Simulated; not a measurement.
# LiZn: energies, forces and stress near the listed structure

How do energy, forces, pressure and gap of LiZn change under moves of single atoms, further strains and shifts, distortions that keep the symmetry? Each case is one self-consistent run.

Program: an electronic-structure code. Level of theory: DFT PBEsol, scalar-relativistic, plane waves, PAW. These are calculated values, not measurements.

1 further run of the same task is left out (set aside as unsound or not needed).

## (1) Starting point

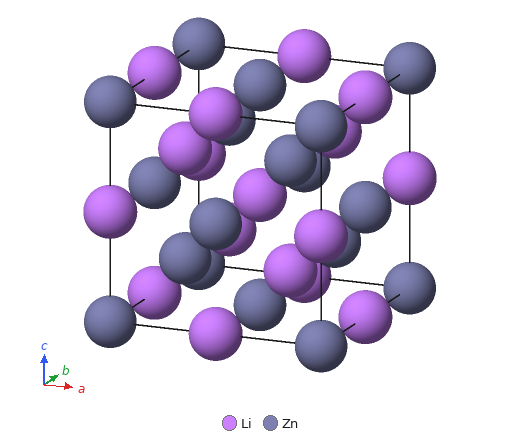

The starting structure, seen slightly off an axis (lithium purple, zinc blue). Atoms on the faces are drawn again on the opposite ones. The cell drawn here is the conventional one.

Structure file:

```cif
data_structure
_symmetry_space_group_name_H-M 'Fd-3m:1'
_symmetry_Int_Tables_number 227
_cell_length_a 6.2220
_cell_length_b 6.2220
_cell_length_c 6.2220
_cell_angle_alpha 90.000
_cell_angle_beta 90.000
_cell_angle_gamma 90.000
_cell_volume 240.87
loop_
_atom_site_label
_atom_site_type_symbol
_atom_site_symmetry_multiplicity
_atom_site_Wyckoff_symbol
_atom_site_fract_x
_atom_site_fract_y
_atom_site_fract_z
_atom_site_occupancy
Li1 Li 8 a 0.50000 0.00000 0.50000 1
Zn1 Zn 8 b 0.00000 0.00000 0.50000 1
```

The structure comes from the Crystallography Open Database.

## (2) One atom moved

The change: atom 2 (Li) moved by 0.05 Å.

Contents of input.yaml:

```yaml
crystal:
  lattice:
    - [0.0, 3.111, 3.111]
    - [3.111, 0.0, 3.111]
    - [3.111, 3.111, 0.0]
  atoms:
    - { symbol: Li, position: [0.5, 0.5, 0.5] }
    - { symbol: Li, position: [0.7418531019, 0.7577097396, 0.7437624558] }
    - { symbol: Zn, position: [0.0, 0.0, 0.0] }
    - { symbol: Zn, position: [0.25, 0.25, 0.25] }
basis:
  ecutwfc: 420
kpoints:
  mp_grid: { grid: [10, 10, 10] }
hamiltonian:
  xc: pbesol
scf:
  occupations: { method: gaussian, width: 0.1 }
output:
  forces: true
  stress: true
  eigenvalues: true
  populations: true
  write_density: true
  write_potential: true
  elf: true
  volumetric_format: npy
```

Run with:

```sh
> dft run input.yaml --threads 1 --pin off --max-ram 1331MiB --backend cpu --events-out ev --progress --plain --runs-dir out
```

Log, shortened:

```text
Warning: RAYON_NUM_THREADS=1 ignored (pool sized by the plan → 1); use --threads N
[...]
Pseudopotentials: kind: paw
Pseudopotential: Li, paw, valence charge 3, recommended cutoff 420 eV (normal), Li.paw
Pseudopotential: Zn, paw, valence charge 12, recommended cutoff 420 eV (normal), Zn.paw
Functional definition: PBEsol
[...]
Crystal: 4 atoms, lattice volume = 60.219 Å³
Basis set: ecut = 420 eV, 1243 PW (Γ), exchange–correlation on 60×60×60 points (8 copies of the dense FFT grid, shifted against one another)
Bands: 19, of which v1, the nominal top of the filled ones, is band 15 counted from 1 (14 counted from 0)
Symmetry: 1 space group operations
Space group: P1 (ITA 1), of the structure as read, at distance tolerance 3.9e-5 Å
k-points: 504 of 1000 (time reversal used)
[...]
SCF iter   1: F=—  HF=-6968.559599 eV  |F-HF|=—  |Δ(HF+E_count)|=         —  Δρ=2.14e-3  dr2=1.14e-3  ethr=1.77e-3  ⟨swp⟩=5.7  Hψ=43082  notcnv=0
[...]
SCF iter   7: F=-6968.556111 eV  HF=-6968.556111 eV  |F-HF|=7.92e-8  |Δ(HF+E_count)|=   7.78e-7  Δρ=9.84e-6  dr2=4.98e-8  ethr=3.33e-10  ⟨swp⟩=6.8  Hψ=66998  notcnv=0
[...]
SCF converged after 7 iterations
Free energy (F): -6968.556111 eV
[...]
E sigma→0 (E₀):  -6968.553398 eV
Entropy (-TS):   -0.005426 eV (-1.357 meV/atom)
Fermi energy:    6.043140 eV
[...]
--- Forces (eV/Å), atoms counted from 1 ---
  atom   1  Li     0.00490496    -0.04898549    -0.00108285
  atom   2  Li    -0.01165129     0.11291641     0.00368198
  atom   3  Zn     0.00605071    -0.05704476    -0.00237927
  atom   4  Zn     0.00069620    -0.00689108    -0.00022001
[...]
--- Stress (GPa, compression-positive) ---
       -3.175543      -0.002980      -0.020422
       -0.002980      -3.184158       0.002815
       -0.020422       0.002815      -3.175459
  P = ⅓ Tr σ = -3.1784 GPa (-31.784 kbar)
--- Band table (eV; the first three rows and the last of 504) ---
  k-point 0: bands = ["-39.2155", "-39.1642", "-1.4039", "-1.0631", "-1.0629", "-1.0618", "-1.0446", "-1.0443", "-0.6786", "-0.6757", "-0.6729", "-0.4940", "-0.4939", "9.5006", "9.5282", "9.5533", "9.6196", "9.6652", "9.7113"]
[...]
--- Löwdin populations: 4 sites ---
  site symbol       q [e]
     0     Li      2.9357
     1     Li      2.9356
     2     Zn     11.4159
     3     Zn     11.4159
  spilling = 0.043226 (of n_electrons = 30.000000)
```

Wall time 65 s (1 thread of an x86-64 CPU, shared host); peak memory 0.84 GiB.

By site:

| atom | Löwdin electrons |
| --- | --- |
| Li1 | 2.94 |
| Li2 | 2.94 |
| Zn3 | 11.42 |
| Zn4 | 11.42 |

The Löwdin counts miss 1.30 of the 30 electrons, which the atomic orbitals do not span, so they are no charges.

Axes a, b and c in the maps are those of this run's conventional cell (a, b, c = 4.400, 4.400, 6.222 Å).

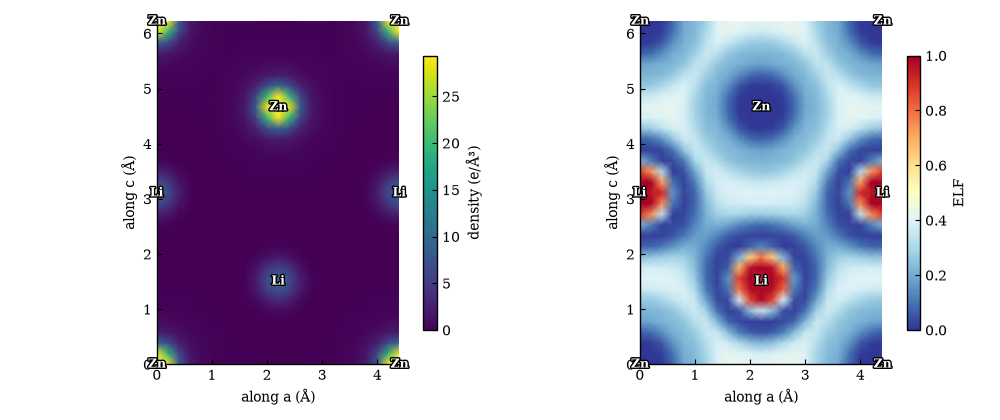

Density (left) and ELF (right) in a lattice plane of the grid's cell (edges 4.40 and 6.22 Å, at 0.000 of the third edge), which holds Li and Zn. Only atoms in the plane are labelled; the density scale stops at 29.37 e/Å³. Both are smooth fields of the valence electrons: close to the nuclei they are not physical.

## (3) A change within a subgroup

What differs from the listed cell: strain xx, yy, zz, yz, xz, xy = +2.8, +2.8, +8.8, +0.0, +0.0, +0.0 %.

Contents of input.yaml:

```yaml
crystal:
  lattice:
    - [0.0, 3.19901019, 3.38567019]
    - [3.19901019, 0.0, 3.38567019]
    - [3.19901019, 3.19901019, 0.0]
  atoms:
    - { symbol: Li, position: [0.5, 0.5, 0.5] }
    - { symbol: Li, position: [0.75, 0.75, 0.75] }
    - { symbol: Zn, position: [0.0, 0.0, 0.0] }
    - { symbol: Zn, position: [0.25, 0.25, 0.25] }
basis:
  ecutwfc: 420
kpoints:
  mp_grid: { grid: [10, 10, 10] }
hamiltonian:
  xc: pbesol
scf:
  occupations: { method: gaussian, width: 0.1 }
output:
  forces: true
  stress: true
  eigenvalues: true
  populations: true
```

Run with:

```sh
> dft run input.yaml --threads 1 --pin off --max-ram 1331MiB --backend cpu --events-out ev --progress --plain --runs-dir out
```

Log, shortened:

```text
Warning: RAYON_NUM_THREADS=1 ignored (pool sized by the plan → 1); use --threads N
[...]
[... 4 set-up lines as earlier in the session ...]
[...]
Crystal: 4 atoms, lattice volume = 69.296 Å³
Basis set: ecut = 420 eV, 1379 PW (Γ), exchange–correlation on 64×64×64 points (8 copies of the dense FFT grid, shifted against one another)
Bands: 19, of which v1, the nominal top of the filled ones, is band 15 counted from 1 (14 counted from 0)
Symmetry: 16 space group operations
Space group: I41/amd (ITA 141), of the structure as read, at distance tolerance 4.1e-5 Å
k-points: 102 of 1000
[...]
SCF iter   1: F=—  HF=-6968.268099 eV  |F-HF|=—  |Δ(HF+E_count)|=         —  Δρ=1.90e-3  dr2=1.38e-3  ethr=1.77e-3  ⟨swp⟩=5.5  Hψ=8617  notcnv=0
[...]
Entropy (-TS):   -0.007663 eV (-1.916 meV/atom)
Fermi energy:    4.934622 eV
[...]
--- Forces (eV/Å), atoms counted from 1 ---
  atom   1  Li    -0.00000000    -0.00000000     0.00000000
  atom   2  Li     0.00000000     0.00000000     0.00000000
  atom   3  Zn     0.00000000     0.00000000     0.00000000
  atom   4  Zn     0.00000000     0.00000000     0.00000000
[...]
--- Stress (GPa, compression-positive) ---
       -6.211910       0.000000       0.000000
        0.000000      -6.211910       0.000000
        0.000000       0.000000      -6.896456
  P = ⅓ Tr σ = -6.4401 GPa (-64.401 kbar)
--- Band table (eV; the first three rows and the last of 102) ---
  k-point 0: bands = ["-40.6438", "-40.6134", "-2.0393", "-2.0393", "-2.0281", "-2.0210", "-2.0100", "-1.9997", "-1.7548", "-1.7247", "-1.7247", "-1.6193", "-1.5986", "8.0445", "8.0445", "8.1163", "8.1622", "8.1622", "8.4178"]
[...]
--- Löwdin populations: 4 sites ---
  site symbol       q [e]
     0     Li      2.9326
     1     Li      2.9326
     2     Zn     11.4418
     3     Zn     11.4418
  spilling = 0.041709 (of n_electrons = 30.000000)
```

It took 11 s on 1 thread of an x86-64 CPU, shared host; peak memory 0.45 GiB.

Per atom:

| atom | Löwdin electrons |
| --- | --- |
| Li1 | 2.93 |
| Li2 | 2.93 |
| Zn3 | 11.44 |
| Zn4 | 11.44 |

The Löwdin counts miss 1.25 of the 30 electrons, which the atomic orbitals do not span, so they are no charges.

## (4) A distortion of lower symmetry

Against the listed cell: strain xx, yy, zz, yz, xz, xy = +4.7, +4.7, +4.7, +4.0, -4.0, -4.0 %; atoms moved by 0.15 Å root mean square, at most 0.25 Å.

Contents of input.yaml:

```yaml
crystal:
  lattice:
    - [-0.24888, 3.38193699, 3.38193699]
    - [3.13305699, 0.0, 3.13305699]
    - [3.13305699, 3.13305699, 0.0]
  atoms:
    - { symbol: Li, position: [0.4718610131, 0.5093796623, 0.5093796623] }
    - { symbol: Li, position: [0.7120675875, 0.7626441375, 0.7626441375] }
    - { symbol: Zn, position: [0.0688195284, -0.0229398428, -0.0229398428] }
    - { symbol: Zn, position: [0.247251871, 0.250916043, 0.250916043] }
basis:
  ecutwfc: 420
kpoints:
  mp_grid: { grid: [10, 12, 12] }
hamiltonian:
  xc: pbesol
scf:
  occupations: { method: gaussian, width: 0.1 }
output:
  forces: true
  stress: true
  eigenvalues: true
```

Run with:

```sh
> dft run input.yaml --threads 1 --pin off --max-ram 1331MiB --backend cpu --events-out ev --progress --plain --runs-dir out
```

Log:

```text
Warning: crystal.symmetry: narrowed to the stabiliser of the k-point mesh — unitary ops 6 → 2; excluded 4 operations that carry a point of the 10×12×12 mesh (shift [0, 0, 0]) off the mesh (the run samples exactly the mesh kpoints.mp_grid names, as under crystal.symmetry.detect: false, and its converged state has the mesh's symmetry, not the crystal's; ε∞, the Born charges and the force constants of a linear response (`dielectric:` by the response, `phonons.method: dfpt`) are averaged over those of the crystal's operations that the state keeps within a tolerance, where `mesh_tensors`, `unaveraged_element` or `gamma_mean_max_change_ev_ang2` stands beside them; a row that `dielectric.field_direction` solves alone is averaged likewise, with nothing beside; a Γ-centred mesh of equal divisions is mapped onto itself by every operation and keeps the whole group, as does a half-shifted one under kpoints.further_shifts: images)
Warning: RAYON_NUM_THREADS=1 ignored (pool sized by the plan → 1); use --threads N
Engine: dft, x86_64-unknown-linux-gnu
[... 4 set-up lines as earlier in the session ...]
  exchange = pbesol_x
  correlation = pbesol_c
Crystal: 4 atoms, lattice volume = 68.838 Å³
Basis set: ecut = 420 eV, 1333 PW (Γ), exchange–correlation on 72×60×60 points (8 copies of the dense FFT grid, shifted against one another)
Bands: 19, of which v1, the nominal top of the filled ones, is band 15 counted from 1 (14 counted from 0)
Symmetry: 2 space group operations
k-points: 398 of 1440 (time reversal used)
Non-local potential: Li, projectors of the file, l = 0: 3, l = 1: 2, l = 2: 1
Non-local potential: Zn, projectors of the file, l = 0: 2, l = 1: 2, l = 2: 3, l = 3: 1
PAW form: soft (Blöchl's): semilocal exchange-correlation on the pseudo side does not see the compensation charge
PAW frozen core: Zn, regenerated for the run's functional, and the local potential with it (the file was generated under x = pbe(κ = 0.804, μ = 0.2195149727645171), c = pbe(β = 0.06672455060314922))
PAW one-centre angular grid: Li, 110 points (default); XC on 64 Gauss nodes
PAW one-centre angular grid: Zn, 590 points (default); XC on 64 Gauss nodes
Initial density: superposition of atomic densities (neutral atoms: chi_scale 0, normalization atom), corrected by the library's trained network
Initial wavefunctions: pseudopotential atomic-orbital guess
Functional: x = pbesol(κ = 0.804, μ = 0.12345679012345678), c = pbesol(β = 0.046)
SCF iter   1: F=—  HF=-6968.162221 eV  |F-HF|=—  |Δ(HF+E_count)|=         —  Δρ=2.10e-3  dr2=2.65e-3  ethr=1.77e-3  ⟨swp⟩=5.6  Hψ=34057  notcnv=0
preconditioner: auto → Kerker (q_TF=auto, 2.376 Å⁻¹)  [metal: Δε(μ)=0.008 eV  Ē_g=9.239 eV  σ=0.100 eV  W_gap=0.05  n_scr=14 (ndim 8)  ℏωp=22.8 eV  f_vac=0.000  D(μ)=1.65/eV (n_scr^D=14)]
SCF iter   2: F=—  HF=-6968.158715 eV  |F-HF|=—  |Δ(HF+E_count)|=   3.51e-3  Δρ=1.29e-3  dr2=1.29e-3  ethr=8.84e-6  ⟨swp⟩=2.0  Hψ=15541  notcnv=0
SCF iter   3: F=—  HF=-6968.158219 eV  |F-HF|=—  |Δ(HF+E_count)|=   4.96e-4  Δρ=5.20e-4  dr2=2.55e-4  ethr=4.31e-6  ⟨swp⟩=2.0  Hψ=13183  notcnv=0  defer=2
SCF iter   4: F=—  HF=-6968.158191 eV  |F-HF|=—  |Δ(HF+E_count)|=   2.79e-5  Δρ=4.20e-4  dr2=1.07e-4  ethr=8.50e-7  ⟨swp⟩=2.0  Hψ=12525  notcnv=0
SCF iter   5: F=—  HF=-6968.158140 eV  |F-HF|=—  |Δ(HF+E_count)|=   5.07e-5  Δρ=1.57e-4  dr2=3.16e-5  ethr=3.58e-7  ⟨swp⟩=2.0  Hψ=11675  notcnv=0  defer=1
SCF iter   6: F=—  HF=-6968.158129 eV  |F-HF|=—  |Δ(HF+E_count)|=   1.12e-5  Δρ=6.67e-5  dr2=2.76e-6  ethr=1.05e-7  ⟨swp⟩=3.0  Hψ=12696  notcnv=0
SCF iter   7: F=—  HF=-6968.158128 eV  |F-HF|=—  |Δ(HF+E_count)|=   8.92e-7  Δρ=3.55e-5  dr2=4.89e-7  ethr=9.19e-9  ⟨swp⟩=2.0  Hψ=12619  notcnv=0
SCF iter   8: F=—  HF=-6968.158128 eV  |F-HF|=—  |Δ(HF+E_count)|=   8.11e-9  Δρ=2.30e-5  dr2=2.20e-7  ethr=1.63e-9  ⟨swp⟩=2.0  Hψ=11034  notcnv=0
Error: SIGTERM received: cancelled by the caller after 8 completed SCF iterations
```

Run time: 31 s. Hardware: 1 thread of an x86-64 CPU, shared host.

Time ran out before the run ended; nothing from it is used below.

## (5) A change within the space group

What differs from the listed cell: strain xx, yy, zz, yz, xz, xy = +0.4, +0.4, +0.4, +0.0, +0.0, +0.0 %.

Contents of input.yaml:

```yaml
crystal:
  lattice:
    - [0.0, 3.12204405, 3.12204405]
    - [3.12204405, 0.0, 3.12204405]
    - [3.12204405, 3.12204405, 0.0]
  atoms:
    - { symbol: Li, position: [0.5, 0.5, 0.5] }
    - { symbol: Li, position: [0.75, 0.75, 0.75] }
    - { symbol: Zn, position: [0.0, 0.0, 0.0] }
    - { symbol: Zn, position: [0.25, 0.25, 0.25] }
basis:
  ecutwfc: 420
kpoints:
  mp_grid: { grid: [12, 12, 12] }
hamiltonian:
  xc: pbesol
scf:
  occupations: { method: gaussian, width: 0.1 }
output:
  forces: true
  stress: true
  eigenvalues: true
```

Run with:

```sh
> dft run input.yaml --threads 1 --pin off --max-ram 1331MiB --backend cpu --events-out ev --progress --plain --runs-dir out
```

Log, shortened:

```text
Warning: RAYON_NUM_THREADS=1 ignored (pool sized by the plan → 1); use --threads N
[...]
[... 4 set-up lines as earlier in the session ...]
[...]
Crystal: 4 atoms, lattice volume = 60.862 Å³
Basis set: ecut = 420 eV, 1243 PW (Γ), exchange–correlation on 60×60×60 points (8 copies of the dense FFT grid, shifted against one another)
Bands: 19, of which v1, the nominal top of the filled ones, is band 15 counted from 1 (14 counted from 0)
Symmetry: 48 space group operations
Space group: Fd-3m (ITA 227), of the structure as read, at distance tolerance 3.9e-5 Å
k-points: 72 of 1728
[...]
SCF iter   1: F=—  HF=-6968.542257 eV  |F-HF|=—  |Δ(HF+E_count)|=         —  Δρ=2.14e-3  dr2=1.11e-3  ethr=1.77e-3  ⟨swp⟩=5.7  Hψ=6130  notcnv=0
[...]
SCF converged after 8 iterations
Free energy (F): -6968.538916 eV
[...]
E sigma→0 (E₀):  -6968.535065 eV
Entropy (-TS):   -0.007703 eV (-1.926 meV/atom)
Fermi energy:    6.048236 eV
[...]
--- Forces (eV/Å), atoms counted from 1 ---
  atom   1  Li     0.00000000    -0.00000000    -0.00000000
  atom   2  Li     0.00000000     0.00000000     0.00000000
  atom   3  Zn     0.00000000     0.00000000    -0.00000000
  atom   4  Zn     0.00000000     0.00000000    -0.00000000
[...]
--- Stress (GPa, compression-positive) ---
       -3.593832      -0.000000      -0.000000
        0.000000      -3.593832      -0.000000
       -0.000000       0.000000      -3.593832
  P = ⅓ Tr σ = -3.5938 GPa (-35.938 kbar)
--- Band table (eV; the first three rows and the last of 72) ---
  k-point 0: bands = ["-39.3252", "-39.2760", "-1.4546", "-1.1433", "-1.1433", "-1.1433", "-1.1256", "-1.1256", "-0.7637", "-0.7637", "-0.7637", "-0.5868", "-0.5868", "9.4112", "9.4112", "9.4112", "9.5493", "9.5493", "9.5493"]
[...]
```

Wall time 6.5 s (1 thread of an x86-64 CPU, shared host); peak memory 0.42 GiB.

## (6) All points side by side

```
step                             case  energy (meV/atom)  pressure (GPa)  largest force (eV/Å)  gap on the mesh (eV)
   2                   one atom moved               +0.0            -3.2                  0.11                  0.00
   3       a change within a subgroup              +73.0            -6.4                  0.00                  0.00
   4   a distortion of lower symmetry            timeout                                                            
   5  a change within the space group              +4.6*            -3.6                  0.00                  0.00
```

Energies are counted from step 2, with the smearing taken to zero; a star marks another k mesh, which can shift energies by itself, so starred rows don't rank against the others. A gap of 0.00 means none on the mesh at this level.

Among the distorted cells of the listed formula and level the largest force, 0.11 eV/Å, acts on Li2 in step 2. The distorted cells of the listed formula and level show no gap on the mesh.
